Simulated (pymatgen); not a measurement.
# The Debye–Waller factor in a powder pattern: BiAu₂

Maldonite (BiAu₂), cubic, space group Fd3̄m (No. 227), a = 7.942 Å. The lines were computed for Cu Kα radiation (1.5418 Å) by kinematic theory, once with the atoms at rest and then with B factors that average 0.58 Å², 1.16 Å² and 2.32 Å². Each pattern is scaled to its strongest line; the right panel compares each line with its height for atoms at rest, relative to the line at the lowest angle.

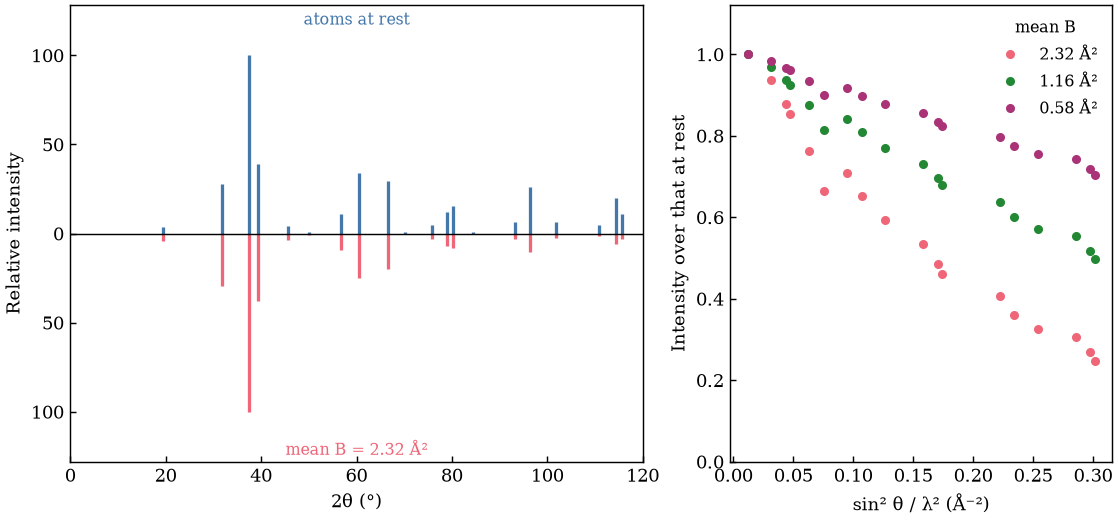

Thermal motion leaves every line where it is and weakens it by exp(−2B sin² θ/λ²), the more the higher the angle. (662) at 115.61°, the line at the highest angle that all runs share, keeps 25 % of its intensity when B averages 2.32 Å², measured against (111) at 19.36°. The formula with that mean B gives 26 %.

What the underlying runs cost (pymatgen, X-ray powder pattern, BiAu2): 4 runs, 1.1 to 1.2 s each, on 1 thread of Intel Xeon 6975P-C (Granite Rapids), shared host.
